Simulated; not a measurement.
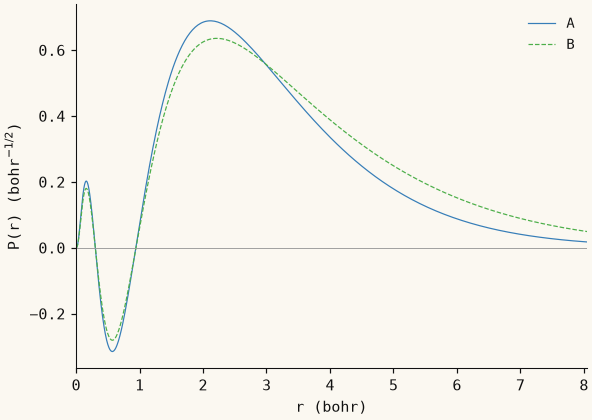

Two charge states of lanthanum were computed: La²⁺ in [Xe] 5d1 (5d3/2: 1); La⁺ in [Xe] 5d2 (5d3/2: 2). Method: Dirac Kohn-Sham, PBE, spin-unpolarised, spherical densities, finite nucleus; computed with the in-house radial solver.

The plot shows P(r) = r R(r) of the 5d3/2 orbital in both runs (large components where relativistic).

Q: Which curve belongs to which run?

Answer: A is La²⁺ in [Xe] 5d1 (5d3/2: 1) (⟨r⟩ = 2.57 bohr, eigenvalue −14.8 eV); B is La⁺ in [Xe] 5d2 (5d3/2: 2) (⟨r⟩ = 2.87 bohr, eigenvalue −7.22 eV). Fewer electrons screen less, so the orbital shrinks.

Of two timed runs behind this, the shorter took 0.12 s of wall time and the longer 0.13 s, on one thread (processor not recorded).
